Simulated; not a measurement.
**GaC (quartet): correlated methods under varied settings**

Aim: run GaC (quartet) at one geometry under a spread of methods and options, and see what each costs and gives.

Program: an electronic-structure code, Gaussian basis. Level of theory: the settings change from run to run. These are calculated values, not measurements.

21 further runs of the same task are left out: 1 for a known fault of the program, 9 that didn't finish, 11 set aside as unsound or not needed.

**1. The geometry**

The geometry is a PBE0/def2-TZVP stationary point (not a proven minimum) of the parent state, kept for this charge and spin. No spin-orbit coupling is included. The filled d shell of Ga may be among the frozen orbitals whatever the setting's name suggests; the logs give the count.

2 atoms, charge 0, spin multiplicity 4.

Atoms are counted from 1 here; the program's logs count them from 0.

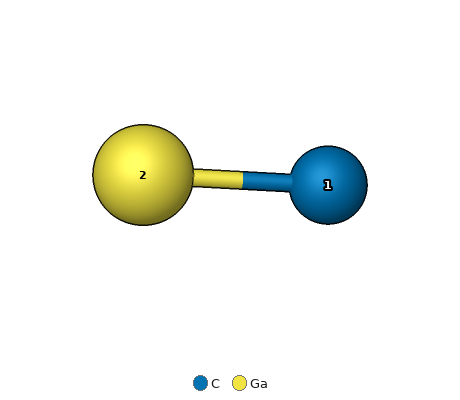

The geometry (carbon blue, gallium yellow); atoms are numbered from 1 in the order of the file.

Coordinates:

| atom | x (Å) | y (Å) | z (Å) |
| --- | --- | --- | --- |
| C1 | 0.0000 | 0.0000 | 0.0000 |
| Ga2 | 0.0000 | 0.0000 | 1.9874 |

**2. CCSD/6-31G**

in.yaml

```yaml
crystal:
  periodic: [false, false, false]
  atoms:
    - {symbol: C, position_ang: [0.000000, 0.000000, 0.000000]}
    - {symbol: Ga, position_ang: [0.000000, 0.000000, 1.987400]}
basis:
  gaussian: {orbitals: 6-31G}
magnetization: {spin_polarized: true, initial_magnetization: 3}
hamiltonian: {xc: {name: PBE0}}
correlation: {method: ccsd, electrons: valence, diis_vectors: 1}
accuracy: high
scf: {omitted_lower_state_checks: [cluster_reference]}
```

The run is started by

```console
$ dft run in.yaml --threads 1 --pin off --events-out ev --progress --plain --max-ram 2393MiB
```

Output, cut to the lines that bear on the results:

```text
Functional definition: PBE0
  name "PBE0"
  cite "Adamo & Barone, J. Chem. Phys. 110, 6158 (1999) doi:10.1063/1.478522"
  cite "Perdew, Burke & Ernzerhof, Phys. Rev. Lett. 77, 3865 (1996) doi:10.1103/PhysRevLett.77.3865"
  parent pbe
[...]
635 factors; integrals over basis functions are off by at most 4.2e-9 eV
[...]
mean field -53391.96832512 eV, -1962.1186455720 hartree, gradient 3.1e-8 eV, S^2 3.753935; 0 other end points of the search recorded, 0 dependent functions left out
10 core orbitals not correlated: weight in the atoms' cores, before any rotation towards them, 1.000 or more for the frozen orbitals, at most 0.000 for the correlated occupied ones
reference -53351.69749965 eV, -1960.6387200329 hartree; 10, 7 occupied and 18, 21 virtual orbitals, 635 factors
second order -6.73534073 eV of doubles, -0.24120990 eV of singles
cycle   1  -6.50986296 eV  change    4.6e-1 eV  update   8.5e-2
[...]
cycle  41  -6.86824634 eV  change  -1.8e-11 eV  update   1.0e-9
Total energy: -53358.56574599 eV, -1960.8911234304 hartree
Checks for a lower state left out: cluster_reference
```

It took 3.7 s on 1 thread of Arm Neoverse V1, shared host.

From the report: ⟨S²⟩ of the determinant 3.754 (pure quartet: 3.75); correlation -6.8682 eV; T1 0.016; largest double amplitude 0.07. The orbitals are Kohn-Sham ones, so correlation energy and T1 don't compare with those on Hartree-Fock orbitals.

**3. CCSD on UHF/cc-pVDZ**

in.yaml

```yaml
crystal:
  periodic: [false, false, false]
  atoms:
    - {symbol: C, position_ang: [0.000000, 0.000000, 0.000000]}
    - {symbol: Ga, position_ang: [0.000000, 0.000000, 1.987400]}
basis:
  gaussian: {orbitals: cc-pVDZ}
magnetization: {spin_polarized: true, initial_magnetization: 3}
correlation: {method: ccsd, electrons: outside_noble_gas, diis_vectors: 2}
output: {forces: true}
```

Same command.

Output, cut to the lines that bear on the results:

```text
Functional definition: HF
  name "HF"
  cite "Fock, Z. Phys. 61, 126 (1930) doi:10.1007/BF01340294"
  parent pbe
[...]
457 factors; integrals over basis functions are off by at most 5.1e-4 eV
[...]
mean field -53360.40957492 eV, -1960.9588828936 hartree, gradient 3.8e-6 eV, S^2 3.757941; 4 other end points of the search recorded, 0 dependent functions left out
determinant -53360.40957492 eV, -1960.9588828936 hartree, with singles and doubles -53364.08440729 eV, -1961.0939304922 hartree
determinant -53357.13321923 eV, -1960.8384790427 hartree, with singles and doubles -53360.75683714 eV, -1960.9716445449 hartree
determinant -53357.08618731 eV, -1960.8367506516 hartree, with singles and doubles -53360.78129042 eV, -1960.9725431862 hartree
15 core orbitals not correlated: weight in the atoms' cores, before any rotation towards them, 0.992 or more for the frozen orbitals, at most 0.006 for the correlated occupied ones
reference -53360.40957492 eV, -1960.9588828936 hartree; 5, 2 occupied and 21, 24 virtual orbitals, 457 factors
second order -2.82901471 eV of doubles, -0.00000000 eV of singles
cycle   1  -3.67428441 eV  change    5.5e-4 eV  update   1.5e-3
[...]
cycle  15  -3.67574740 eV  change    2.8e-7 eV  update   3.2e-7
[...]
Total energy: -53364.08532231 eV, -1961.0939641189 hartree
Atom 0 at     0.000000     0.000000     0.000000 Å, force    -0.000000     0.000000    -0.644930 eV/Å
Atom 1 at     0.000000     0.000000     1.987400 Å, force    -0.000000     0.000000     0.644930 eV/Å
Dipole moment:     0.000000    -0.000000     0.360954 e Å
```

It took 2.2 s on 1 thread of Arm Neoverse V1, shared host.

From the report: ⟨S²⟩ of the determinant 3.758 (pure quartet: 3.75); correlation -3.6757 eV; T1 0.044; largest double amplitude 0.07.

**4. CASSCF(3,5)/6-31G***

in.yaml

```yaml
crystal:
  periodic: [false, false, false]
  atoms:
    - {symbol: C, position_ang: [0.000000, 0.000000, 0.000000]}
    - {symbol: Ga, position_ang: [0.000000, 0.000000, 1.987400]}
basis:
  gaussian: {orbitals: "6-31G*"}
magnetization: {spin_polarized: false, initial_magnetization: 3}
correlation: {active_space: {window: {electrons: 3, orbitals: 5}}}
accuracy: high
```

Same command.

Output:

```text
Functional definition: HF
  name "HF"
  cite "Fock, Z. Phys. 61, 126 (1930) doi:10.1007/BF01340294"
  parent pbe
  exchange = exact_x
  correlation = 0
840 factors; integrals over basis functions are off by at most 3.5e-9 eV
mean field evaluation 1: about -53352.4144 eV, gradient 6.8e0 eV
mean field evaluation 2: about -53352.4370 eV, gradient 6.8e0 eV
mean field evaluation 4: about -53353.2525 eV, gradient 2.9e0 eV
mean field evaluation 8: about -53353.4525 eV, gradient 9.1e-1 eV
mean field evaluation 16: about -53353.4796 eV, gradient 4.3e-5 eV
mean field -53353.47960945 eV, -1960.7042113601 hartree, gradient 2.0e-8 eV, S^2 3.750000; 0 other end points of the search recorded, 0 dependent functions left out
reference -53353.47960945 eV, -1960.7042113601 hartree; 20, 17 occupied and 30, 33 virtual orbitals, 840 factors
state -53353.63612973 eV, -1960.7099633740 hartree
Total energy: -53353.63612973 eV, -1960.7099633740 hartree
```

Run time: 2.3 s. Hardware: 1 thread of Arm Neoverse V1, shared host.

From the report: 10 determinants; active occupations 1.00, 0.99, 0.99, 0.01, 0.01.

**5. CCSD(T) on UHF/6-31G***

in.yaml

```yaml
crystal:
  periodic: [false, false, false]
  atoms:
    - {symbol: C, position_ang: [0.000000, 0.000000, 0.000000]}
    - {symbol: Ga, position_ang: [0.000000, 0.000000, 1.987400]}
basis:
  gaussian: {orbitals: "6-31G*"}
magnetization: {spin_polarized: true, initial_magnetization: 3}
correlation: {method: ccsd_t, electrons: all}
scf: {lower_state_search: light}
```

Same command.

Output, cut to the lines that bear on the results:

```text
Functional definition: HF
  name "HF"
  cite "Fock, Z. Phys. 61, 126 (1930) doi:10.1007/BF01340294"
  parent pbe
[...]
453 factors; integrals over basis functions are off by at most 5.9e-4 eV
[...]
mean field -53353.54236701 eV, -1960.7065176578 hartree, gradient 2.3e-6 eV, S^2 3.757718; 6 other end points of the search recorded, 0 dependent functions left out
determinant -53353.54236701 eV, -1960.7065176578 hartree, with singles and doubles -53363.10622868 eV, -1961.0579830915 hartree
determinant -53350.31241768 eV, -1960.5878192092 hartree, with singles and doubles -53359.68743886 eV, -1960.9323448829 hartree
determinant -53350.25811407 eV, -1960.5858235882 hartree, with singles and doubles -53359.77065284 eV, -1960.9354029402 hartree
reference -53353.54236701 eV, -1960.7065176578 hartree; 20, 17 occupied and 30, 33 virtual orbitals, 453 factors
second order -9.59921549 eV of doubles, -0.00000000 eV of singles
cycle   1  -9.56120851 eV  change    2.7e-3 eV  update   3.2e-3
[...]
cycle   8  -9.56704060 eV  change    4.2e-5 eV  update   1.3e-5
perturbative correction -0.28121224 eV, -0.0103343591 hartree
Total energy: -53363.39061985 eV, -1961.0684342742 hartree
```

Run time: 11 s. Hardware: 1 thread of Arm Neoverse V1, shared host.

From the report: ⟨S²⟩ of the determinant 3.758 (pure quartet: 3.75); correlation -9.8483 eV; T1 0.021; largest double amplitude 0.07.

**6. CASCI(3,5)/STO-3G**

in.yaml

```yaml
crystal:
  periodic: [false, false, false]
  atoms:
    - {symbol: C, position_ang: [0.000000, 0.000000, 0.000000]}
    - {symbol: Ga, position_ang: [0.000000, 0.000000, 1.987400]}
basis:
  gaussian: {orbitals: STO-3G}
magnetization: {spin_polarized: false, initial_magnetization: 3}
hamiltonian: {pseudopotentials: {relativity: none}}
correlation: {active_space: {window: {electrons: 3, orbitals: 5}, fixed_orbitals: true, states: [{multiplicity: 4, weights: [0.5, 1, 0.5, 1]}], root: 1}}
```

The command is unchanged.

Output, cut to the lines that bear on the results:

```text
Functional definition: HF
  name "HF"
  cite "Fock, Z. Phys. 61, 126 (1930) doi:10.1007/BF01340294"
  parent pbe
[...]
288 factors; integrals over basis functions are off by at most 4.0e-8 eV
[...]
mean field -52740.63213819 eV, -1938.1824821941 hartree, gradient 2.4e-6 eV, S^2 3.750000; 26 other end points of the search recorded, 0 dependent functions left out
reference -52740.63213819 eV, -1938.1824821941 hartree; 20, 17 occupied and 3, 6 virtual orbitals, 288 factors
state -52741.23981647 eV, -1938.2048139590 hartree
state -52738.97483360 eV, -1938.1215773736 hartree
state -52738.84872136 eV, -1938.1169428345 hartree
state -52738.64431984 eV, -1938.1094312171 hartree
Total energy: -52738.97483360 eV, -1938.1215773736 hartree
```

Wall time 2 s (1 thread of Arm Neoverse V1, shared host).

From the report: 4 determinants; active occupations (of the averaged states) 1.00, 0.57, 0.57, 0.43, 0.43.

**7. MP2 on ROHF/def2-mTZVP**

in.yaml

```yaml
crystal:
  periodic: [false, false, false]
  atoms:
    - {symbol: C, position_ang: [0.000000, 0.000000, 0.000000]}
    - {symbol: Ga, position_ang: [0.000000, 0.000000, 1.987400]}
basis:
  gaussian: {orbitals: def2-mTZVP}
magnetization: {spin_polarized: false, initial_magnetization: 3}
hamiltonian: {pseudopotentials: {relativity: scalar}}
correlation: {method: mp2, electrons: outside_noble_gas}
accuracy: high
scf: {lower_state_search: full}
```

Launched as before.

Output, cut to the lines that bear on the results:

```text
Functional definition: HF
  name "HF"
  cite "Fock, Z. Phys. 61, 126 (1930) doi:10.1007/BF01340294"
  parent pbe
[...]
907 factors; integrals over basis functions are off by at most 4.6e-9 eV
[...]
mean field -53772.06024862 eV, -1976.0867661253 hartree, gradient 2.3e-8 eV, S^2 3.750000; 6 other end points of the search recorded, 0 dependent functions left out
[...]
15 core orbitals not correlated: weight in the atoms' cores, before any rotation towards them, 0.990 or more for the frozen orbitals, at most 0.009 for the correlated occupied ones
reference -53772.06024862 eV, -1976.0867661253 hartree; 5, 2 occupied and 35, 38 virtual orbitals, 907 factors
second order -2.96285157 eV of doubles, -0.04071687 eV of singles
Total energy: -53775.06381706 eV, -1976.1971452296 hartree
Relativity: scalar
```

Wall time 3 s (1 thread of Arm Neoverse V1, shared host).

**8. CASSCF(11,8)/6-31G**

in.yaml

```yaml
crystal:
  periodic: [false, false, false]
  atoms:
    - {symbol: C, position_ang: [0.000000, 0.000000, 0.000000]}
    - {symbol: Ga, position_ang: [0.000000, 0.000000, 1.987400]}
basis:
  gaussian: {orbitals: 6-31G}
magnetization: {spin_polarized: false, initial_magnetization: 3}
correlation: {active_space: {window: {electrons: 11, orbitals: 8}}}
```

The command is unchanged.

Output:

```text
Functional definition: HF
  name "HF"
  cite "Fock, Z. Phys. 61, 126 (1930) doi:10.1007/BF01340294"
  parent pbe
  exchange = exact_x
  correlation = 0
379 factors; integrals over basis functions are off by at most 3.2e-4 eV
mean field evaluation 1: about -53350.9651 eV, gradient 6.8e0 eV
mean field evaluation 2: about -53350.9804 eV, gradient 6.8e0 eV
mean field evaluation 4: about -53351.8532 eV, gradient 2.9e0 eV
mean field evaluation 8: about -53352.1069 eV, gradient 8.3e-1 eV
mean field evaluation 16: about -53345.8454 eV, gradient 1.7e1 eV
mean field evaluation 32: about -53352.1256 eV, gradient 1.4e-1 eV
mean field -53352.12600299 eV, -1960.6544672401 hartree, gradient 3.0e-6 eV, S^2 3.750000; 1 other end points of the search recorded, 0 dependent functions left out
reference -53352.12600299 eV, -1960.6544672401 hartree; 20, 17 occupied and 18, 21 virtual orbitals, 379 factors
state -53352.57011697 eV, -1960.6707881278 hartree
Total energy: -53352.57011697 eV, -1960.6707881278 hartree
```

Run time: 3.2 s. Hardware: 1 thread of Arm Neoverse V1, shared host.

From the report: 560 determinants; active occupations 2.00, 2.00, 2.00, 1.95, 1.01, 1.00, 0.99, 0.06.

**9. MRCISD+Q(7,5)/STO-3G**

in.yaml

```yaml
crystal:
  periodic: [false, false, false]
  atoms:
    - {symbol: C, position_ang: [0.000000, 0.000000, 0.000000]}
    - {symbol: Ga, position_ang: [0.000000, 0.000000, 1.987400]}
basis:
  gaussian: {orbitals: STO-3G}
magnetization: {spin_polarized: false, initial_magnetization: 3}
correlation: {method: fic_mrcisd_q, electrons: all, active_space: {window: {electrons: 7, orbitals: 5}}}
accuracy: high
```

The command is unchanged.

Output, cut to the lines that bear on the results:

```text
Functional definition: HF
  name "HF"
  cite "Fock, Z. Phys. 61, 126 (1930) doi:10.1007/BF01340294"
  parent pbe
[...]
300 factors; integrals over basis functions are off by at most 3.3e-9 eV
[...]
mean field -52740.63213824 eV, -1938.1824821960 hartree, gradient 2.8e-8 eV, S^2 3.750000; 26 other end points of the search recorded, 0 dependent functions left out
reference -52740.63213824 eV, -1938.1824821960 hartree; 20, 17 occupied and 3, 6 virtual orbitals, 300 factors
state -52740.64136825 eV, -1938.1828213927 hartree
contracted CI cycle   1: correlation 0.00000000 eV, 0.0000000000 hartree, residual 7.85e0 eV
contracted CI cycle   2: correlation -1.86285476 eV, -0.0684586499 hartree, residual 3.34e0 eV
contracted CI cycle   3: correlation -2.19609507 eV, -0.0807050054 hartree, residual 2.22e0 eV
contracted CI cycle   4: correlation -2.29233934 eV, -0.0842419168 hartree, residual 1.48e0 eV
contracted CI cycle   5: correlation -2.34139890 eV, -0.0860448224 hartree, residual 9.55e-1 eV
[...]
contracted CI cycle 296: correlation -3.49050241 eV, -0.1282735978 hartree, residual 1.97e0 eV
contracted CI cycle 297: correlation 0.99008140 eV, 0.0363848203 hartree, residual 1.14e1 eV
contracted CI cycle 298: correlation -3.49050256 eV, -0.1282736031 hartree, residual 1.97e0 eV
contracted CI cycle 299: correlation 0.99007897 eV, 0.0363847309 hartree, residual 1.14e1 eV
contracted CI cycle 300: correlation -3.49050270 eV, -0.1282736085 hartree, residual 1.97e0 eV
state -52737.82869881 eV, -1938.0794576969 hartree; corrected -52747.42181062 eV, -1938.4319980535 hartree
state -52740.54905883 eV, -1938.1794290838 hartree; corrected -52744.64416881 eV, -1938.3299215997 hartree
the orbitals are reached from a further start. From the first start the search ends at -52740.64136825 eV, -1938.1828213927 hartree
WARN: 2 active orbitals are nearly empty or full. The corrections depend on them more than the energy does, and are more stable in an active space without them
WARN: the results are in doubt because another end's mean lies 0.092 eV lower, and its corrected mean 1.123 eV higher
Total energy: -52744.64416881 eV, -1938.3299215997 hartree
In doubt: another end's mean lies 0.092 eV lower, and its corrected mean 1.123 eV higher
```

Run time: 14 s. Hardware: 1 thread of Arm Neoverse V1, shared host.

From the report: 10 determinants; active occupations 2.00, 2.00, 1.00, 1.00, 1.00. The program marks this result as in doubt; its last lines say why.

**10. NEVPT2(3,5)/STO-3G**

in.yaml

```yaml
crystal:
  periodic: [false, false, false]
  atoms:
    - {symbol: C, position_ang: [0.000000, 0.000000, 0.000000]}
    - {symbol: Ga, position_ang: [0.000000, 0.000000, 1.987400]}
basis:
  gaussian: {orbitals: STO-3G}
magnetization: {spin_polarized: false, initial_magnetization: 3}
correlation: {method: sc_nevpt2, electrons: valence, active_space: {window: {electrons: 3, orbitals: 5}, states: [{multiplicity: 4, weights: [1, 1, 1, 1]}], root: 3}}
scf: {lower_state_search: light}
```

Same command.

Output, cut to the lines that bear on the results:

```text
Functional definition: HF
  name "HF"
  cite "Fock, Z. Phys. 61, 126 (1930) doi:10.1007/BF01340294"
  parent pbe
[...]
288 factors; integrals over basis functions are off by at most 4.0e-8 eV
[...]
mean field -52740.63213819 eV, -1938.1824821941 hartree, gradient 2.4e-6 eV, S^2 3.750000; 26 other end points of the search recorded, 0 dependent functions left out
reference -52740.63213819 eV, -1938.1824821941 hartree; 20, 17 occupied and 3, 6 virtual orbitals, 288 factors
state -52741.26040734 eV, -1938.2055706593 hartree
state -52738.90921711 eV, -1938.1191660123 hartree
state -52738.90921711 eV, -1938.1191660123 hartree
state -52738.81734447 eV, -1938.1157897550 hartree
state -52741.26040734 eV, -1938.2055706593 hartree; corrected -52742.46929087 eV, -1938.2499963098 hartree
state -52738.90921711 eV, -1938.1191660123 hartree; corrected -52739.64404747 eV, -1938.1461705297 hartree
state -52738.90921711 eV, -1938.1191660123 hartree; corrected -52739.64404747 eV, -1938.1461705297 hartree
state -52738.81734447 eV, -1938.1157897550 hartree; corrected -52739.56295475 eV, -1938.1431904272 hartree
Total energy: -52739.56295475 eV, -1938.1431904272 hartree
```

Wall time 2.8 s (1 thread of Arm Neoverse V1, shared host).

From the report: 4 determinants; active occupations (of the averaged states) 1.00, 0.60, 0.60, 0.40, 0.40.

**11. The runs in one table**

 † marks a result that the program doubts.

| level | correlated | functions | energy (eV) | time |
| --- | --- | --- | --- | --- |
| CCSD/6-31G (on PBE0 orbitals) | valence | 38 | -53358.5657 | 3.7 s |
| CCSD on UHF/cc-pVDZ | outside noble gas | 41 | -53364.0853 | 2.2 s |
| CASSCF(3,5)/6-31G* |  | 50 | -53353.6361 | 2.3 s |
| CCSD(T) on UHF/6-31G* | all | 50 | -53363.3906 | 11 s |
| CASCI(3,5)/STO-3G (excited root 1 of an average) |  | 23 | -52738.9748 | 2 s |
| MP2 on ROHF/def2-mTZVP (relativity set) | outside noble gas | 55 | -53775.0638 | 3 s |
| CASSCF(11,8)/6-31G |  | 38 | -53352.5701 | 3.2 s |
| MRCISD+Q(7,5)/STO-3G † | all | 23 | -52744.6442 | 14 s |
| NEVPT2(3,5)/STO-3G (excited root 3 of an average) | valence | 23 | -52739.5630 | 2.8 s |

**12. Results**

| quantity | value |
| --- | --- |
| runs | 9 |
| quickest | CASCI(3,5)/STO-3G (excited root 1 of an average), 2 s |
| slowest | MRCISD+Q(7,5)/STO-3G †, 14 s |

What this shows: Total energies in different bases, with other cores or another treatment of relativity can't be set against each other. MRCISD+Q(7,5)/STO-3G † took 7 times as long as CASCI(3,5)/STO-3G (excited root 1 of an average); the jobs differ in more than the method.
